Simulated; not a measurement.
# Bands by layer and vacuum level of monolayer T-SnSe2, strain +3 %

Wanted: the bands by layer, the work function or ionisation potential, and valence spectra of monolayer T-SnSe2, strain +3 %. Spin–orbit coupling is left out of the bands unless a step names it.

Method: DFT, PBEsol, plane-wave PAW, scalar-relativistic; PAW set soft_1.

**1. Starting point**

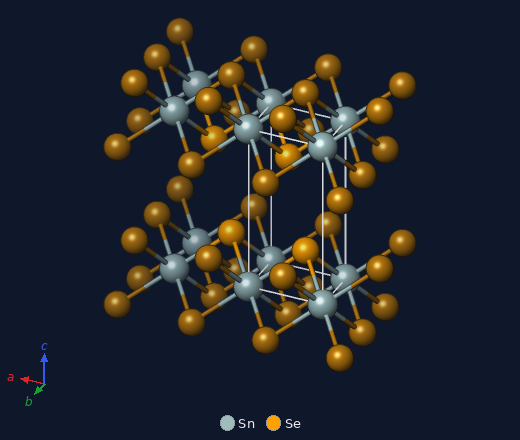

Start, viewed from a free direction; tin teal, selenium orange. 2×1×1 cells are drawn. Some periodic images of atoms are drawn too.

**2. The crystal that the slab is cut from**

The crystal itself, as given and without relaxation, is the reference for what the surface changes.

input.yaml

```yaml
crystal:
  lattice:
    - [3.811, 0.0, 0.0]
    - [-1.9055, 3.3004228138, 0.0]
    - [0.0, 0.0, 6.136]
  atoms:
    - { symbol: Sn, position: [0.0, 0.0, 0.0] }
    - { symbol: Se, position: [0.6666666667, 0.3333333333, 0.751] }
    - { symbol: Se, position: [0.3333333333, 0.6666666667, 0.249] }
kpoints:
  mp_grid: { grid: [12, 12, 6] }
scf:
  occupations: { method: fermi_dirac, width: 0.02 }
  n_extra_bands: 12
hamiltonian:
  xc: pbesol
  pseudopotentials: { kind: paw, paw: { folder: soft_1 }, xc_functional: pbe }
output:
  forces: true
  stress: true
  dos:
    projected: true
    de: 0.05
    e_range: [-30, 12]
    nscf_kmesh: { grid: [12, 12, 8] }
```

The run is started by

```sh
> dft run input.yaml --threads 4 --pin off --max-ram 11264MiB --backend cpu --events-out ev --progress --plain --runs-dir out
```

Numbers of over 12 decimals in the logs are rounded to 6 here.

What it wrote:

```text
scf.n_extra_bands = 12 over 23 filled bands (N_el = 46.0): the run solves 35 bands
Engine: dft, x86_64-unknown-linux-gnu
Pseudopotentials: kind: paw
Pseudopotential: Sn, paw, valence charge 14, recommended cutoff 420 eV (normal), soft_1/Sn.paw
Pseudopotential: Se, paw, valence charge 16, recommended cutoff 420 eV (normal), soft_1/Se.paw
Functional definition: PBEsol
  exchange = pbesol_x
  correlation = pbesol_c
Crystal: 3 atoms, lattice volume = 77.178 Å³
Basis set: ecut = 420 eV, 1485 PW (Γ), exchange–correlation on 54×54×90 points (8 copies of the dense FFT grid, shifted against one another)
Bands: 35, of which v1, the nominal top of the filled ones, is band 23 counted from 1 (22 counted from 0)
Symmetry: 12 space group operations
Space group: P-3m1 (ITA 164), of the structure as read, at distance tolerance 4.3e-5 Å
k-points: 100 of 864
Non-local potential: Sn, projectors of the file, l = 0: 2, l = 1: 2, l = 2: 2, l = 3: 1
Non-local potential: Se, projectors of the file, l = 0: 2, l = 1: 2, l = 2: 3, l = 3: 1
PAW form: soft (Blöchl's): semilocal exchange-correlation on the pseudo side does not see the compensation charge
PAW frozen core: Sn, regenerated for the run's functional, and the local potential with it (the file was generated under x = pbe(κ = 0.804, μ = 0.219515), c = pbe(β = 0.066725))
PAW frozen core: Se, regenerated for the run's functional, and the local potential with it (the file was generated under x = pbe(κ = 0.804, μ = 0.219515), c = pbe(β = 0.066725))
PAW one-centre angular grid: Sn, 590 points (default); XC on 64 Gauss nodes
PAW one-centre angular grid: Se, 590 points (default); XC on 64 Gauss nodes
Initial density: superposition of atomic densities (chi_scale 0.1, normalization cell, long waves kept (reshape's long-wave potential 0.09 eV rms))
Initial wavefunctions: pseudopotential atomic-orbital guess
Functional: x = pbesol(κ = 0.804, μ = 0.123457), c = pbesol(β = 0.046)
SCF iter   1: F=—  HF=-16799.677174 eV  |F-HF|=—  |Δ(HF+E_count)|=         —  Δρ=3.22e-2  dr2=1.50e0  ethr=3.10e-3  ⟨swp⟩=6.4  Hψ=16241  notcnv=0  defer=160
preconditioner: auto → Resta (q_TF=auto, 2.503 Å⁻¹)  ε∞=2.5  [insulator: Δε(μ)=0.549 eV  Ē_g=13.803 eV  σ=0.020 eV  W_gap=1.00  n_scr=22 (ndim 8)  ℏωp=16.9 eV  f_vac=0.045  D(μ)=0.00/eV (n_scr^D=0)  ε∞_Penn≈2.5]
SCF iter   2: F=—  HF=-16799.307686 eV  |F-HF|=—  |Δ(HF+E_count)|=   3.69e-1  Δρ=1.51e-2  dr2=1.22e-1  ethr=3.10e-3  ⟨swp⟩=2.3  Hψ=4906  notcnv=0  defer=641
SCF iter   3: F=—  HF=-16799.275911 eV  |F-HF|=—  |Δ(HF+E_count)|=   3.18e-2  Δρ=6.17e-3  dr2=1.98e-2  ethr=2.66e-4  ⟨swp⟩=2.1  Hψ=3563  notcnv=0  defer=641
SCF iter   4: F=—  HF=-16799.272686 eV  |F-HF|=—  |Δ(HF+E_count)|=   3.23e-3  Δρ=7.29e-4  dr2=5.15e-4  ethr=4.30e-5  ⟨swp⟩=3.0  Hψ=5720  notcnv=0  defer=641
SCF iter   5: F=—  HF=-16799.272643 eV  |F-HF|=—  |Δ(HF+E_count)|=   4.31e-5  Δρ=3.72e-4  dr2=8.05e-5  ethr=1.12e-6  ⟨swp⟩=2.0  Hψ=5159  notcnv=0  defer=641
SCF iter   6: F=—  HF=-16799.272743 eV  |F-HF|=—  |Δ(HF+E_count)|=   9.98e-5  Δρ=6.78e-5  dr2=4.37e-6  ethr=1.75e-7  ⟨swp⟩=2.4  Hψ=4815  notcnv=0  defer=641
SCF iter   7: F=—  HF=-16799.272748 eV  |F-HF|=—  |Δ(HF+E_count)|=   4.78e-6  Δρ=2.08e-5  dr2=3.11e-7  ethr=9.51e-9  ⟨swp⟩=2.1  Hψ=4620  notcnv=0  defer=641
SCF iter   8: F=-16799.272748 eV  HF=-16799.272748 eV  |F-HF|=2.79e-8  |Δ(HF+E_count)|=   8.96e-7  Δρ=3.45e-6  dr2=1.32e-8  ethr=2.17e-10  ⟨swp⟩=11.9  Hψ=20122  notcnv=0
SCF 1 converged in 8 iterations: F = -16799.272748 eV  dr2 = 1.32e-8
  greatest PAW one-centre occupation: 1.000 electrons in one spin orbital (limit 2), on the Se atom at site 2 (counted from 0), in its partial waves of l = 2
NSCF: frozen V_eff on 131 k-points
SCF converged after 8 iterations
Free energy (F): -16799.272748 eV
Harris-Foulkes:  -16799.272748 eV  (|F-HF|=2.79e-8)
Internal energy: -16799.272748 eV  (E = F + TS)
E sigma→0 (E₀):  -16799.272748 eV
Fermi energy:    8.118825 eV
--- Per-component energies (eV) ---
  E_band       = -875.071687
  E_kinetic    = 391.947821
  E_local      = -6718.629230  (includes V_loc(G=0)·N_el)
  E_nonlocal   = -558.358387
  E_hartree    = 3488.284636
  E_xc         = -293.909263
  E_vxc        = -261.299322  (∫ρ·V_xc dr)
  E_paw        = -8470.714967  (= ΣΔE_a)
  E_vpaw       = -705.297763  (= ΣTr[D̂ρ^β])
  E_aug_tail   = -0.000479  (compensation charges beyond the density's cutoff)
  E_ewald      = -4640.194622
  E_core_change = 2.301743  (= ΣΔE_core)
  E_smearing   = -0.000000  (= −TS)
  E_closure    = -0.000000  (closes the sum)
  Σ components = -16799.272748   (vs F -16799.272748, Δ=0.00e0)
--- Forces (eV/Å), atoms counted from 1 ---
  atom   1  Sn     0.00000000     0.00000000     0.00000000
  atom   2  Se    -0.00000000    -0.00000000    -0.60112413
  atom   3  Se     0.00000000     0.00000000     0.60112413
  max |Σ_I F_I| component: 1.11e-16 eV/Å
--- Stress (GPa, compression-positive) ---
        1.863027       0.000000      -0.000000
       -0.000000       1.863027       0.000000
       -0.000000       0.000000       3.746673
  P = ⅓ Tr σ = 2.4909 GPa (24.909 kbar)
--- Band table (eV; the first three rows and the last of 100) ---
  k-point 0: bands = [... 19 lower, 7.0537, 7.3656, 7.3656, 7.7516, 8.7563, 10.5977, 12.3442, 12.3442, ... 8 higher]
  k-point 1: bands = [... 19 lower, 7.0247, 7.0576, 7.4103, 7.4103, 9.3056, 10.6038, 12.2730, 12.2730, ... 8 higher]
  k-point 2: bands = [... 19 lower, 6.9812, 6.9812, 7.4861, 7.4861, 9.9044, 10.5964, 12.1368, 12.1368, ... 8 higher]
  k-point 99: bands = [... 19 lower, 3.5010, 4.0003, 7.3829, 7.3829, 10.2725, 12.4155, 12.4155, 13.9310, ... 8 higher]
```

Elapsed: 5.3 s, on 4 threads of AMD EPYC 7B13 (Zen 3), shared host; peak memory 0.57 GiB; 20 s of CPU time.

This step gave:

```yaml
free_energy: -16799.2727 eV
fermi_energy: 8.119 eV
symmetry_operations: 12
pressure: 2.491 GPa
gap_on_the_k_mesh: 0.6475 eV
zero_of_energy: valence-band maximum
share_of_occupied_states_in_no_projected_shell: 0.0047 of the occupied states in the window
```

Simulated valence spectra by photon energy, shown to 13 eV, since a deeper line would dwarf them at some energies; the 100 % can be that line's tail at the edge; this run's widths, added to any smearing of the DOS itself: Gaussian 0.45 eV, Lorentzian 0.05 eV plus 0.08 an eV of depth. Intensity against binding energy, zero at the valence-band maximum; values in % of the maximum within 13 eV:

```csv
binding energy (eV),21.2 eV,40.8 eV,1486.7 eV,8047.8 eV
0,26.5,27.0,27.1,11.5
2,40.9,43.4,45.1,23.4
4,29.2,33.0,35.6,21.2
6,7.92,14.5,23.3,26.4
8,2.89,7.08,11.2,11.9
10,0.389,5.35,9.52,9.56
12,-,32.1,74.4,99.2
```

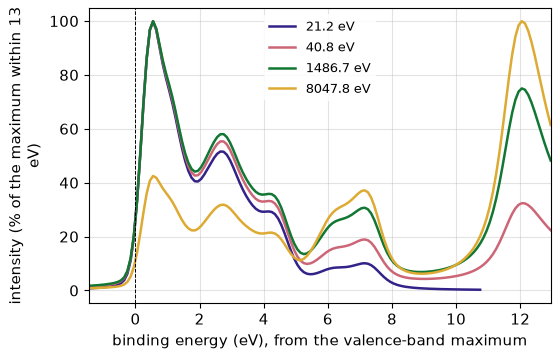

Intensity against binding energy.

Recipe: projected DOS times atomic cross section and asymmetry factor (linear light, 0° from the polarisation), occupied states only, Fermi edge at 77 K, a Lorentzian width of 0.05 eV growing by 0.08 eV per eV of binding energy, and a resolution of 0.45 eV. Curves are cut 10 eV under the photon energy, above any shell that the free atom's threshold puts out of reach, or at the lower edge of the window: 10.8 eV at 21.2 eV, 22.8 eV at 40.8 eV, 22.8 eV at 1486.7 eV and 22.8 eV at 8047.8 eV. Matrix elements of the solid and inelastic losses aren't modelled, nor non-dipole terms, which matter above 3 keV.

Share of each shell in the spectrum's area (%), by photon energy:

```csv
shell,21.2 eV,40.8 eV,1486.7 eV,8047.8 eV
Sn 5s,0.0,1.0,2.0,9.8
Sn 5p,5.5,2.1,1.8,4.3
Sn 4d,0.0,74.6,71.8,31.8
Se 4s,0.0,4.7,10.3,39.3
Se 4p,94.5,17.6,14.0,14.8
```

Cross sections used, in Mb an electron:

```csv
shell,21.2 eV,40.8 eV,1486.7 eV,8047.8 eV
Sn 5s,0.0091,0.048,6.1e-4,2.4e-5
Sn 5p,0.64,0.081,3.7e-4,7.9e-6
Sn 4d,-,1.2,0.0037,1.7e-5
Se 4s,-,0.075,0.0011,3.3e-5
Se 4p,2.0,0.14,6.9e-4,7.5e-6
```

**3. Relaxation**

System of this step: SnSe2. The cell holds 3 atoms: 2 Se and 1 Sn. Its edges and angles: a = 3.925 Å, b = 3.925 Å, c = 18.056 Å, α = 90.0°, β = 90.0°, γ = 120.0°. It derives from SnSe2. How the cell was made: sheets cut from a layered crystal; 1 sheet; biaxial strain (%): 3. Regions: L1, 1 atom (1 Se); L2, 1 atom (1 Sn); L3, 1 atom (1 Se). Vacuum lies along c.

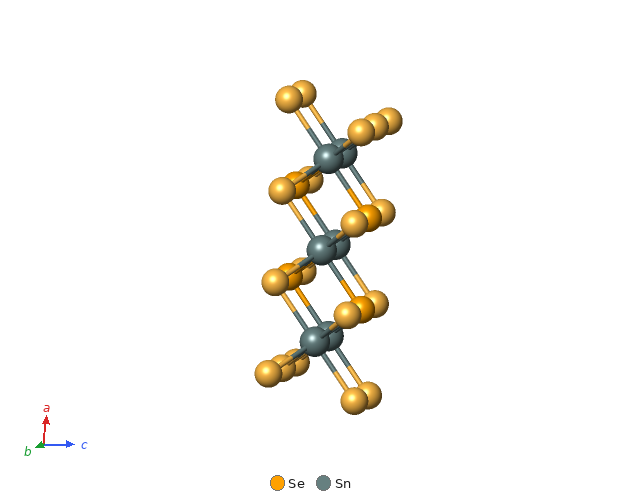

The cell of this step (selenium orange, tin teal). 2×1×1 cells are drawn. Some periodic images of atoms are drawn too.

Levels and vacuum steps follow bond lengths, so the atoms are relaxed first. A dispersion term is on.

input.yaml

```yaml
crystal:
  lattice:
    - [3.92533, 0.0, 0.0]
    - [-1.962665, 3.3994354984, 0.0]
    - [0.0, 0.0, 18.055728]
  atoms:
    - { symbol: Se, position: [0.333333333, 0.666666667, 0.584619352] }
    - { symbol: Sn, position: [0.0, 0.0, 0.5] }
    - { symbol: Se, position: [0.666666667, 0.333333333, 0.415380648] }
kpoints:
  mp_grid: { grid: [6, 6, 1] }
scf:
  occupations: { method: fermi_dirac, width: 0.02 }
  n_extra_bands: 8
hamiltonian:
  xc: pbesol
  pseudopotentials: { kind: paw, paw: { folder: soft_1 }, xc_functional: pbe }
  dispersion: d3bj
output:
  forces: true
  write_potential: true
  volumetric_format: []
relax:
  f_tol: 0.03
  max_steps: 45
```

What it wrote:

```text
[...]
Crystal: 3 atoms, lattice volume = 240.934 Å³
Basis set: ecut = 420 eV, 4741 PW (Γ), exchange–correlation on 54×54×250 points (8 copies of the dense FFT grid, shifted against one another)
Bands: 31, of which v1, the nominal top of the filled ones, is band 23 counted from 1 (22 counted from 0)
Symmetry: 12 space group operations
[...]
k-points: 7 of 36
[...]
iter 1 solved again at ethr=2.21e-3 eV; its pass at ethr=3.10e-3 eV (dr2=1.02e0 eV) is discarded
[...]
SCF iter   6: F=-16799.765063 eV  HF=-16799.765062 eV  |F-HF|=7.39e-7  |Δ(HF+E_count)|=   1.43e-5  Δρ=4.80e-5  dr2=3.85e-6  ethr=4.89e-8  ⟨swp⟩=12.1  Hψ=1924  notcnv=0
SCF 1 converged in 6 iterations: F = -16799.765063 eV  dr2 = 3.85e-6
[...]
relax step   1: F+E_penalty+E_count = -16799.76506302 eV  Δ(F+E_penalty+E_count) = +0.000e0 eV  max|allowed force component| = 9.953e-2 eV/Å  Δτ_max = 0.0000 Å  (6 SCF iters, dr2 threshold 2.25e-5 eV, accepted)
[...]
SCF iter   6: F=-16799.761474 eV  HF=-16799.761474 eV  |F-HF|=1.81e-8  |Δ(HF+E_count)|=   7.74e-8  Δρ=2.06e-6  dr2=1.43e-8  ethr=2.17e-10  ⟨swp⟩=8.1  Hψ=1306  notcnv=0
SCF 2 converged in 6 iterations: F = -16799.761474 eV  dr2 = 1.43e-8
relax step   2: F+E_penalty+E_count = -16799.76147423 eV  Δ(F+E_penalty+E_count) = +3.589e-3 eV  max|allowed force component| = 2.009e-1 eV/Å  Δτ_max = 0.0348 Å  (6 SCF iters, rejected (line search))
SCF iter   1: F=—  HF=-16799.766500 eV  |F-HF|=—  |Δ(HF+E_count)|=         —  Δρ=6.13e-4  dr2=8.38e-4  ethr=1.82e-5  ⟨swp⟩=5.1  Hψ=488  notcnv=0  defer=26
[...]
SCF iter   5: F=-16799.766195 eV  HF=-16799.766195 eV  |F-HF|=1.41e-8  |Δ(HF+E_count)|=   3.54e-8  Δρ=1.75e-6  dr2=1.27e-8  ethr=2.17e-10  ⟨swp⟩=10.1  Hψ=1481  notcnv=0
SCF 3 converged in 5 iterations: F = -16799.766195 eV  dr2 = 1.27e-8
relax step   3: F+E_penalty+E_count = -16799.76619485 eV  Δ(F+E_penalty+E_count) = -1.132e-3 eV  max|allowed force component| = 2.416e-3 eV/Å  Δτ_max = 0.0117 Å  (5 SCF iters, accepted)
NSCF: frozen V_eff on 7 k-points
the band table was solved once a step of the walk had ended and its energy, with any forces and stress, was formed, with the checks that follow a solve (1424 applications of the Hamiltonian). They found nothing against the state; the energy, forces and stress were not computed again (output.eigenvalues in the input reference)
WARN: The input density's exchange-correlation potential varies sharply where the density is thin. Do not read a vacuum level from v_tot or v_xc, or from such a field of the output density. On a cell that repeats whose density bears no net charge and no dipole along the vacuum's axis use v_es (v_loc + v_h of the components); under efield.dipole_correction with no amplitude use v_es + v_field, which holds any external [...]
SCF converged after 5 iterations
Free energy (F): -16799.766195 eV
[...]
Internal energy: -16799.766195 eV  (E = F + TS)
E sigma→0 (E₀):  -16799.766195 eV
Fermi energy:    -1.397309 eV
[...]
--- Forces (eV/Å), atoms counted from 1 ---
  atom   1  Se     0.00000000     0.00000000    -0.00241640
  atom   2  Sn    -0.00000000    -0.00000000     0.00000000
  atom   3  Se     0.00000000    -0.00000000     0.00241640
  max |Σ_I F_I| component: 2.31e-18 eV/Å
--- Band table (eV; the first three rows and the last of 7) ---
  k-point 0: bands = [... 19 lower, -2.3739, -2.3739, -1.9744, -1.9744, -0.4427, 0.9869, 2.6365, 2.6365, ... 4 higher]
  k-point 1: bands = [... 19 lower, -3.0355, -2.9518, -2.4222, -1.8413, 0.2790, 1.8582, 2.9774, 3.2022, ... 4 higher]
  k-point 2: bands = [... 19 lower, -3.7857, -3.7787, -2.2663, -1.9835, -0.4934, 2.3088, 3.8207, 3.9154, ... 4 higher]
  k-point 6: bands = [... 19 lower, -5.2734, -4.8368, -2.3923, -2.3923, 0.1902, 3.7439, 3.7439, 4.7810, ... 4 higher]
--- Relaxed structure (3 steps of the walk, 2 accepted, 0 SCFs on fresh bases) ---
  F+E_penalty+E_count = -16799.76619485 eV   max|allowed force component| = 2.416e-3 eV/Å
  atoms:
    - { symbol: Se, position: [0.333333, 0.666667, 0.585266] }
    - { symbol: Sn, position: [0, 0, 0.5] }
    - { symbol: Se, position: [0.666667, 0.333333, 0.414734] }
```

Elapsed: 2.2 s, on 4 threads; peak memory 0.6 GiB; 7 s of CPU time.

Step by step:

```csv
step,energy less that of the first step (eV),largest force component (eV/Å)
1,0.0000,0.0995
2,0.0036,0.2009
3,-0.0011,0.0024
```

Relaxation step 2 was tried and not accepted.

Forces are held to the 12 operations that the run works with; a distortion that breaks them can't arise in this run.

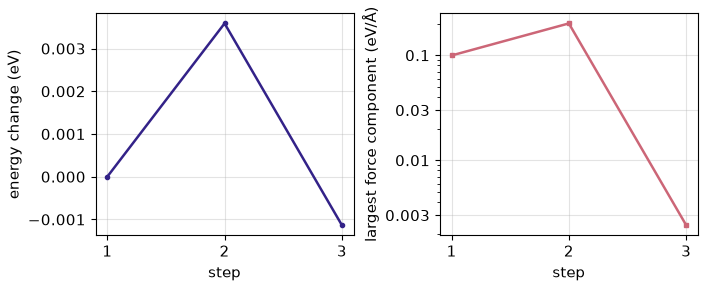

Energy and largest force along the relaxation.

The atoms that moved most (Å):

```csv
atom,dx,dy,dz,length
Se1,0.000,0.000,0.012,0.012
Se3,0.000,0.000,-0.012,0.012
```

Final coordinates:

```xyz
3
Lattice="3.9253 0.0000 0.0000 -1.9627 3.3994 0.0000 0.0000 0.0000 18.0557" Properties=species:S:1:pos:R:3
Se    0.0000    2.2663   10.5674
Sn    0.0000    0.0000    9.0279
Se    1.9627    1.1331    7.4883
```

Numbers from this step:

```
free energy                                                         : -16799.7662 eV
Fermi energy                                                        : -1.397 eV
gap on the k-mesh                                                   : 0.8742 eV
ionisation potential, upper face                                    : 6.265 eV
upper vacuum level less the lowest empty level (Kohn–Sham affinity) : 5.391 eV
ionisation potential, lower face                                    : 6.265 eV
```

The relaxation ends 0.4 meV an atom lower, with a largest force component of 0.0024 eV/Å.

(Continued in part 2 of 2.)

[Logs are printed without paths, hosts, clocks, repeated set-up lines and the standing remarks that a program may print on its own settings, such as how far it seeks lower states.]

[Hosts, paths, dates, database ids (printed as entryN), source tags and the programs' standing remarks are cut or masked in the printed files.]

[Maps of the electrostatic potential energy from the program leave out the sawtooth potential of an applied field or a dipole correction, so their vacuum need not be flat; work functions include it.]
